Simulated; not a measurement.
Single-point calculation, with input and output: Li₈LaEu₄Sc₃P₈ (part 1 of 2)

Li₈LaEu₄Sc₃P₈ (24 atoms in the cell), computed with DFT PBEsol, scalar-relativistic, plane waves, PAW, spin-polarised.

The structure derives from a Materials Project entry. It belongs to a series of runs on one base structure; here: search for the state of the open shells. Figures and captions count atoms from 1; the log counts them from 0 in places.

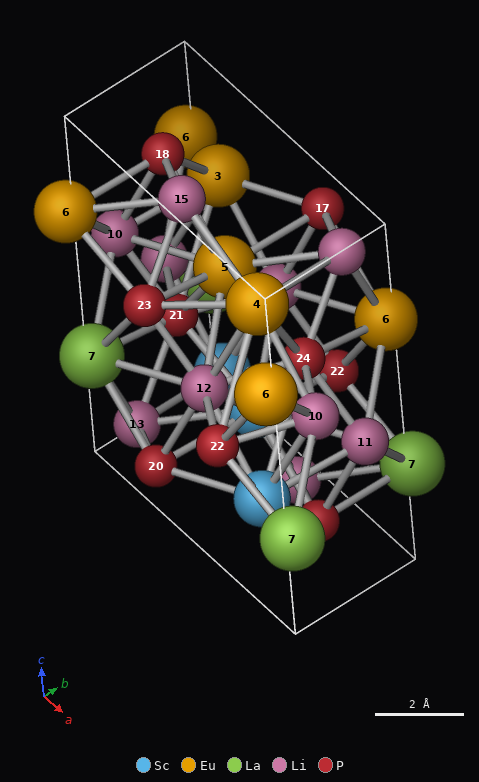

Fig. 1: The structure as given in the input (ball-and-stick view of the cell of the calculation, seen slightly off an axis; atoms are numbered from 1 in the order of the input). An atom can appear more than once, as a periodic image.

The input:
```yaml
crystal:
  lattice:
    - [6.9502852175, -4.0474536412, 0.0]
    - [-6.9502852175, -4.0474536412, 0.0]
    - [0.0, 4.0474536412, -7.5900976288]
  atoms:
    - { symbol: Sc, position: [0.2350371212, 0.7232303198, 0.2061730457] }
    - { symbol: Sc, position: [0.7317722746, 0.2229104769, 0.2080335374] }
    - { symbol: Eu, position: [0.2710490678, 0.7766864747, 0.7967379266], spin: 6.0 }
    - { symbol: Eu, position: [0.7662729209, 0.2741873603, 0.7958706333], spin: 6.0 }
    - { symbol: Eu, position: [0.4695068518, 0.4766301501, 0.6998997102], spin: 6.0 }
    - { symbol: Eu, position: [0.971207576, 0.9816543057, 0.7041651497], spin: 6.0 }
    - { symbol: La, position: [0.024368612, 0.0097071454, 0.2962625536] }
    - { symbol: Sc, position: [0.5336396064, 0.5221889949, 0.2992311586] }
    - { symbol: Li, position: [0.4990158831, 0.8344111083, 0.574589782] }
    - { symbol: Li, position: [0.9896899498, 0.3304424786, 0.5706440702] }
    - { symbol: Li, position: [0.0112302249, 0.6707241819, 0.4309179589] }
    - { symbol: Li, position: [0.5104452351, 0.1687893576, 0.4289094469] }
    - { symbol: Li, position: [0.080675053, 0.2362343219, 0.0728777081] }
    - { symbol: Li, position: [0.5785742192, 0.7375079266, 0.0647729632] }
    - { symbol: Li, position: [0.4207417494, 0.2554067634, 0.9254653691] }
    - { symbol: Li, position: [0.9188084616, 0.7570865836, 0.9273033212] }
    - { symbol: P, position: [0.7118976458, 0.9382775597, 0.9032627103] }
    - { symbol: P, position: [0.2123318851, 0.4401776273, 0.9052123182] }
    - { symbol: P, position: [0.7922087847, 0.5629901796, 0.0986546674] }
    - { symbol: P, position: [0.2861162643, 0.0565560086, 0.0999194567] }
    - { symbol: P, position: [0.1922940544, 0.4635117181, 0.4074536621] }
    - { symbol: P, position: [0.6930995157, 0.9658240312, 0.4023407745] }
    - { symbol: P, position: [0.3146288446, 0.0395627525, 0.5984543166] }
    - { symbol: P, position: [0.8085248092, 0.5408684239, 0.5974194566] }
basis:
  ecutwfc: 420
kpoints:
  mp_grid: { grid: [1, 1, 1], shift: [0.0, 0.0, 0.0] }
hamiltonian:
  xc: pbesol
scf:
  occupations: { method: gaussian, width: 0.05 }
output:
  forces: true
  stress: true
  eigenvalues: true
  populations: true
  hubbard: { sites: [{ species: Eu, l: f }] }
magnetization:
  spin_polarized: true
```

Hardware: 8 threads of Intel Xeon @ 2.50GHz (Skylake/Cascade Lake), 32 GiB of memory available, shared host.

Launched with:
```bash
dft run input.yaml --threads 8 --pin off --max-ram 14336MiB --backend cpu --events-out ev --progress --plain --runs-dir out
```

The program's output:
```
Warning: where an SCF of this run starts from atoms to list the orders of its open shells, Eu (sites 2, 3, 4, 5, from 0) starts with 6.32 μB on its 4f shell, in the place of the 6.00 μB that the deck gives it: an open f shell starts with all that it can hold by Hund's first rule. To start from spheres of the given moment, type scf.initial_density.shell_occupations: []
Eu: projections on atomic orbitals take those of the free atom [Kr 4d10] 4f7 5s2 5p6 5d0 6s2, of charge +0.00 (hamiltonian.pseudopotentials.projection_atoms); the dataset's partial waves leave at most 1.0e-3 of an orbital's norm unspanned inside its sphere
La: projections on atomic orbitals take those of the free atom [Kr 4d10] 4f0 5s2 5p6 5d1 6s2, of charge +0.00 (hamiltonian.pseudopotentials.projection_atoms); the dataset's partial waves leave at most 1.9e-5 of an orbital's norm unspanned inside its sphere
Engine: dft, x86_64-unknown-linux-gnu
Pseudopotentials: kind: paw
Pseudopotential: Sc, paw, valence charge 11, recommended cutoff 420 eV (normal), Sc.paw
Pseudopotential: Eu, paw, valence charge 17, recommended cutoff 420 eV (normal), Eu.paw
Pseudopotential: La, paw, valence charge 11, recommended cutoff 420 eV (normal), La.paw
Pseudopotential: Li, paw, valence charge 3, recommended cutoff 420 eV (normal), Li.paw
Pseudopotential: P, paw, valence charge 5, recommended cutoff 420 eV (normal), P.paw
Functional definition: PBEsol
  exchange = pbesol_x
  correlation = pbesol_c
Crystal: 24 atoms, lattice volume = 427.033 Å³
Basis set: ecut = 420 eV, 8363 PW (Γ), exchange–correlation on 108×108×120 points (8 copies of the dense FFT grid, shifted against one another)
Bands: 124, of which v1, the nominal top of the filled ones, is band 88 counted from 1 (87 counted from 0)
Symmetry: 1 space group operations
Space group: P1 (ITA 1), of the structure as read, at distance tolerance 7.5e-5 Å
Magnetic group: BNS 1.1 (UNI 1), of the structure as read, at distance tolerance 7.5e-5 Å
k-points: 1
Non-local potential: Sc, projectors of the file, l = 0: 3, l = 1: 2, l = 2: 3, l = 3: 1
Non-local potential: Eu, projectors of the file, l = 0: 3, l = 1: 2, l = 2: 2, l = 3: 3
Non-local potential: La, projectors of the file, l = 0: 3, l = 1: 2, l = 2: 2, l = 3: 3
Non-local potential: Li, projectors of the file, l = 0: 3, l = 1: 2, l = 2: 1
Non-local potential: P, projectors of the file, l = 0: 2, l = 1: 2, l = 2: 2
PAW form: soft (Blöchl's): semilocal exchange-correlation on the pseudo side does not see the compensation charge
PAW frozen core: Sc, regenerated for the run's functional, and the local potential with it (the file was generated under x = pbe(κ = 0.804, μ = 0.2195149727645171), c = pbe(β = 0.06672455060314922))
PAW frozen core: Eu, regenerated for the run's functional, and the local potential with it (the file was generated under x = pbe(κ = 0.804, μ = 0.2195149727645171), c = pbe(β = 0.06672455060314922))
PAW frozen core: La, regenerated for the run's functional, and the local potential with it (the file was generated under x = pbe(κ = 0.804, μ = 0.2195149727645171), c = pbe(β = 0.06672455060314922))
PAW frozen core: P, regenerated for the run's functional, and the local potential with it (the file was generated under x = pbe(κ = 0.804, μ = 0.2195149727645171), c = pbe(β = 0.06672455060314922))
PAW one-centre angular grid: Sc, 590 points (default); XC on 64 Gauss nodes
PAW one-centre angular grid: Eu, 590 points (default); XC on 64 Gauss nodes
PAW one-centre angular grid: La, 590 points (default); XC on 64 Gauss nodes
PAW one-centre angular grid: Li, 110 points (default); XC on 64 Gauss nodes
PAW one-centre angular grid: P, 110 points (default); XC on 64 Gauss nodes
Initial density: superposition of atomic densities (chi_scale 0.1, normalization cell, long waves kept (reshape's long-wave potential 0.01 eV rms))
Starting moments: Σ|m| = 24 μB on 4 of 24 sites
Initial wavefunctions: pseudopotential atomic-orbital guess
Functional: x = pbesol(κ = 0.804, μ = 0.12345679012345678), c = pbesol(β = 0.046)
SCF iter   1: F=—  HF=-54719.134153 eV  |F-HF|=—  |Δ(HF+E_count)|=         —  Δρ=3.31e-2 (↑3.31e-2 ↓2.15e-2)  dr2=3.05e1  dr2_m=1.36e0  M=27.141 μB ∫|m|=27.686 μB  β_m=0.30  ethr=3.10e-3  ⟨swp⟩=9.0  Hψ=1142  notcnv=0  defer=5
Mixer restart at iter 1: flushing history
preconditioner: auto → Kerker (q_TF=auto, 2.354 Å⁻¹)  [metal: Δε(μ)=0.050 eV  Ē_g=6.470 eV  σ=0.050 eV  W_gap=0.46  n_scr=82 (ndim 8)  ℏωp=18.1 eV  f_vac=0.000  D(μ)=38.91/eV (n_scr^D=484)]
spin=Collinear: Kerker preconditioning applied to the charge; magnetization (m = ρ↑ − ρ↓) channel mixes plain (no charge-response kernel on spin).
SCF iter   2: F=—  HF=-54717.628030 eV  |F-HF|=—  |Δ(HF+E_count)|=    1.51e0  Δρ=1.95e-2 (↑1.95e-2 ↓1.45e-2)  dr2=1.12e1  dr2_m=5.40e-1  M=27.836 μB ∫|m|=28.324 μB  β_m=0.47  ethr=3.10e-3  ⟨swp⟩=4.5  Hψ=411  notcnv=0  defer=39
SCF iter   3: F=—  HF=-54717.534717 eV  |F-HF|=—  |Δ(HF+E_count)|=   9.33e-2  Δρ=8.73e-3 (↑8.73e-3 ↓5.97e-3)  dr2=1.03e0  dr2_m=7.46e-2  M=28.031 μB ∫|m|=28.831 μB  β_m=0.57  ethr=3.10e-3  ⟨swp⟩=5.0  Hψ=577  notcnv=0  defer=35
SCF iter   4: F=—  HF=-54717.776828 eV  |F-HF|=—  |Δ(HF+E_count)|=   2.42e-1  Δρ=4.21e-3 (↑4.21e-3 ↓3.32e-3)  dr2=2.46e-1  dr2_m=2.75e-2  M=29.019 μB ∫|m|=29.855 μB  β_m=0.64  ethr=5.87e-4  ⟨swp⟩=7.5  Hψ=553  notcnv=0  defer=31
SCF iter   5: F=—  HF=-54717.970185 eV  |F-HF|=—  |Δ(HF+E_count)|=         —  Δρ=3.18e-3 (↑3.18e-3 ↓3.00e-3)  dr2=7.90e-2  dr2_m=2.41e-2  M=29.998 μB ∫|m|=30.914 μB  β_m=0.64  ethr=1.40e-4  ⟨swp⟩=4.5  Hψ=482  notcnv=0  defer=33
Mixer restart at iter 5: flushing history
SCF iter   6: F=—  HF=-54718.048352 eV  |F-HF|=—  |Δ(HF+E_count)|=         —  Δρ=1.57e-3 (↑1.54e-3 ↓1.57e-3)  dr2=2.48e-2  dr2_m=5.53e-3  M=30.000 μB ∫|m|=31.061 μB  β_m=0.64  ethr=4.49e-5  ⟨swp⟩=3.0  Hψ=436  notcnv=0  defer=33
Mixer restart at iter 6: flushing history
SCF iter   7: F=—  HF=-54718.070773 eV  |F-HF|=—  |Δ(HF+E_count)|=   2.24e-2  Δρ=1.08e-3 (↑1.08e-3 ↓8.32e-4)  dr2=1.23e-2  dr2_m=1.76e-3  M=30.000 μB ∫|m|=31.136 μB  β_m=0.82  ethr=1.41e-5  ⟨swp⟩=2.0  Hψ=420  notcnv=0  defer=33
SCF iter   8: F=—  HF=-54718.085643 eV  |F-HF|=—  |Δ(HF+E_count)|=   1.49e-2  Δρ=4.51e-4 (↑4.51e-4 ↓1.95e-4)  dr2=1.51e-3  dr2_m=1.62e-4  M=30.000 μB ∫|m|=31.221 μB  β_m=0.74  ethr=6.97e-6  ⟨swp⟩=3.5  Hψ=479  notcnv=0  defer=33
SCF iter   9: F=—  HF=-54718.084891 eV  |F-HF|=—  |Δ(HF+E_count)|=   7.52e-4  Δρ=4.04e-4 (↑4.04e-4 ↓1.17e-4)  dr2=1.45e-3  dr2_m=1.55e-4  M=30.000 μB ∫|m|=31.222 μB  β_m=0.70  ethr=8.59e-7  ⟨swp⟩=2.5  Hψ=438  notcnv=0  defer=33
SCF iter  10: F=—  HF=-54718.085102 eV  |F-HF|=—  |Δ(HF+E_count)|=   2.10e-4  Δρ=1.78e-4 (↑1.78e-4 ↓6.70e-5)  dr2=3.38e-4  dr2_m=3.00e-5  M=30.000 μB ∫|m|=31.217 μB  β_m=0.83  ethr=8.22e-7  ⟨swp⟩=2.0  Hψ=405  notcnv=0  defer=33
SCF iter  11: F=—  HF=-54718.085143 eV  |F-HF|=—  |Δ(HF+E_count)|=   4.13e-5  Δρ=4.51e-5 (↑4.51e-5 ↓2.44e-5)  dr2=2.92e-5  dr2_m=2.12e-6  M=30.000 μB ∫|m|=31.212 μB  β_m=0.89  ethr=1.92e-7  ⟨swp⟩=2.0  Hψ=399  notcnv=0  defer=33
SCF iter  12: F=—  HF=-54718.087333 eV  |F-HF|=—  |Δ(HF+E_count)|=   2.19e-3  Δρ=2.83e-5 (↑2.83e-5 ↓9.38e-6)  dr2=6.54e-6  dr2_m=8.00e-7  M=30.000 μB ∫|m|=31.211 μB  β_m=0.83  ethr=1.66e-8  ⟨swp⟩=2.5  Hψ=424  notcnv=0  defer=33
SCF iter  13: F=—  HF=-54718.087333 eV  |F-HF|=—  |Δ(HF+E_count)|=   9.04e-8  Δρ=2.05e-5 (↑2.05e-5 ↓5.45e-6)  dr2=2.63e-6  dr2_m=4.03e-7  M=30.000 μB ∫|m|=31.211 μB  β_m=0.74  ethr=3.72e-9  ⟨swp⟩=2.0  Hψ=404  notcnv=0  defer=33
SCF iter  14: F=—  HF=-54718.087334 eV  |F-HF|=—  |Δ(HF+E_count)|=   2.47e-7  Δρ=9.79e-6 (↑9.79e-6 ↓2.89e-6)  dr2=8.99e-7  dr2_m=9.40e-8  M=30.000 μB ∫|m|=31.212 μB  β_m=0.87  ethr=1.49e-9  ⟨swp⟩=2.0  Hψ=337  notcnv=0  defer=33
SCF iter  15: F=—  HF=-54718.087334 eV  |F-HF|=—  |Δ(HF+E_count)|=   3.50e-8  Δρ=3.38e-6 (↑3.38e-6 ↓1.69e-6)  dr2=1.14e-7  dr2_m=9.13e-9  M=30.000 μB ∫|m|=31.212 μB  β_m=0.93  ethr=5.11e-10  ⟨swp⟩=2.0  Hψ=406  notcnv=0  defer=33
SCF iter  16: F=—  HF=-54718.087334 eV  |F-HF|=—  |Δ(HF+E_count)|=   4.66e-8  Δρ=1.38e-6 (↑1.38e-6 ↓7.42e-7)  dr2=2.21e-8  dr2_m=1.78e-9  M=30.000 μB ∫|m|=31.212 μB  β_m=0.97  ethr=6.49e-11  ⟨swp⟩=2.0  Hψ=431  notcnv=0  defer=33
SCF iter  17: F=—  HF=-54718.087334 eV  |F-HF|=—  |Δ(HF+E_count)|=   6.24e-9  Δρ=1.29e-6 (↑1.29e-6 ↓3.23e-7)  dr2=1.03e-8  dr2_m=1.53e-9  M=30.000 μB ∫|m|=31.212 μB  β_m=0.83  ethr=1.26e-11  ⟨swp⟩=2.0  Hψ=403  notcnv=0  defer=33
SCF iter  18: F=—  HF=-54718.087334 eV  |F-HF|=—  |Δ(HF+E_count)|=   3.58e-9  Δρ=4.65e-6 (↑4.65e-6 ↓1.94e-7)  dr2=1.14e-7  dr2_m=2.08e-8  M=30.000 μB ∫|m|=31.212 μB  β_m=0.74  ethr=5.85e-12  ⟨swp⟩=2.0  Hψ=404  notcnv=0  defer=33
SCF iter  19: F=-54718.087334 eV  HF=-54718.087334 eV  |F-HF|=2.04e-8  |Δ(HF+E_count)|=   3.78e-9  Δρ=1.80e-6 (↑1.80e-6 ↓1.44e-7)  dr2=2.09e-8  dr2_m=3.03e-9  M=30.000 μB ∫|m|=31.212 μB  ethr=5.85e-12  ⟨swp⟩=20.0  Hψ=1737  notcnv=0
SCF 1 converged in 19 iterations: F = -54718.087334 eV  dr2 = 2.09e-8
  greatest PAW one-centre occupation: 1.000 electrons in one spin orbital (limit 2), on the Eu atom at site 3 (counted from 0), in its partial waves of l = 0
```

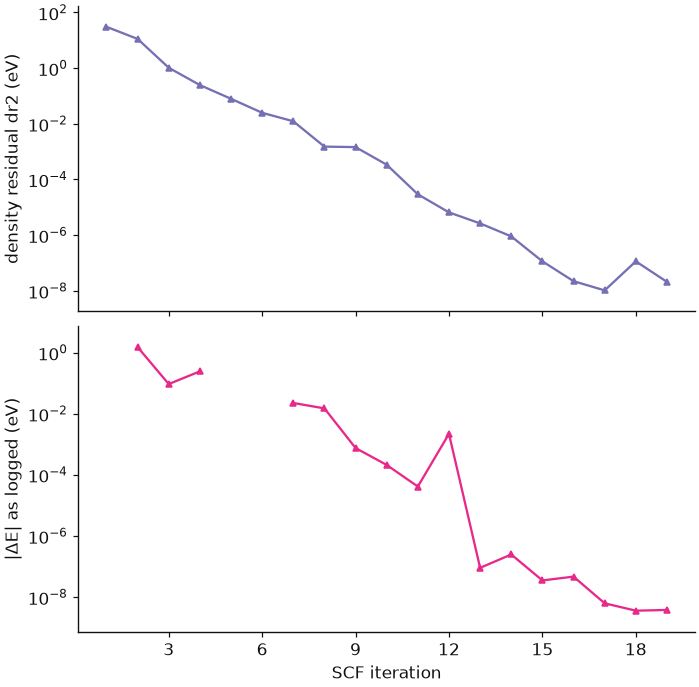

Fig. 2: Convergence of the self-consistent field: density residual dr2 and size of the energy change against the SCF iteration. The residual comes down, with one marked jump up, by a factor of about 10, at step 18.

```
SCF converged after 19 iterations
Magnetization: 30.0000 μB (103.0000 up, 73.0000 down)
Absolute magnetization: 31.2138 μB (∫|ρ↑−ρ↓|, with the PAW one-centre terms)
Spin contamination: 0.2945 ħ² per cell (⟨S²⟩ above its minimum at these occupations)
Per-site moments (μB) at R_I (Å): [(0.2154148383021475, 1.1900587576903445), (0.23290824211591182, 1.1809729529532338), (6.682043591610058, 1.1940042120172991), (6.67022671216541, 1.1757334641929718), (6.683622707466971, 1.1881353169348818), (6.697864584033105, 1.1953614057168171), (0.10243210735295596, 1.18608875918233), (0.3045263675665895, 1.1879486330012805), (0.029210927528343783, 1.0068389976864456), (0.0365256517942153, 0.9964651991746631), (0.007359392464500511, 1.0048072686581517), (0.006879250018207131, 1.0000469971307813), (0.010881794481367205, 1.006033402340525), (0.010630790074069398, 0.9888206547413189), (0.03740169405660355, 1.0202323867072574), (0.03532987307012289, 1.0000717295244048), (-0.0644042048734973, 0.9888206547413189), (-0.08302936114207853, 0.9983502031610441), (-0.04013653215834135, 1.0000717295244048), (-0.041589044665749704, 1.0052853619765076), (-0.04053826085835357, 0.9972481669861426), (-0.039263606013966446, 0.9964651991746631), (-0.060924281816821156, 1.0000469971307813), (-0.07345263496685954, 1.0048072686581517)]
Free energy (F): -54718.087334 eV
Harris-Foulkes:  -54718.087334 eV  (|F-HF|=2.04e-8)
Internal energy: -54718.042631 eV  (E = F + TS)
E sigma→0 (E₀):  -54718.064983 eV
Entropy (-TS):   -0.044702 eV (-1.863 meV/atom)
Fermi energy:    9.931684 eV
--- Per-component energies (eV) ---
  E_band       = -1035.810962
  E_kinetic    = 3174.064465
  E_local      = -12566.642142  (includes V_loc(G=0)·N_el)
  E_nonlocal   = 2205.919120
  E_hartree    = 4776.510971
  E_xc         = -1755.116873
  E_vxc        = -1977.323775  (∫ρ·V_xc dr)
  E_paw        = -37836.992792  (= ΣΔE_a)
  E_vpaw       = -1424.858397  (= ΣTr[D̂ρ^β])
  E_aug_tail   = 0.000170  (compensation charges beyond the density's cutoff)
  E_ewald      = -12719.058228
  E_core_change = 3.272678  (= ΣΔE_core)
  E_smearing   = -0.044702  (= −TS)
  E_closure    = 0.000000  (closes the sum)
  Σ components = -54718.087334   (vs F -54718.087334, Δ=0.00e0)
```

The PBEsol single point behind this (24 atoms in its input) took 8 s of wall time on 8 threads of Intel Xeon Platinum 8259CL (Skylake/Cascade Lake). The machine was shared, and the program was a development build.
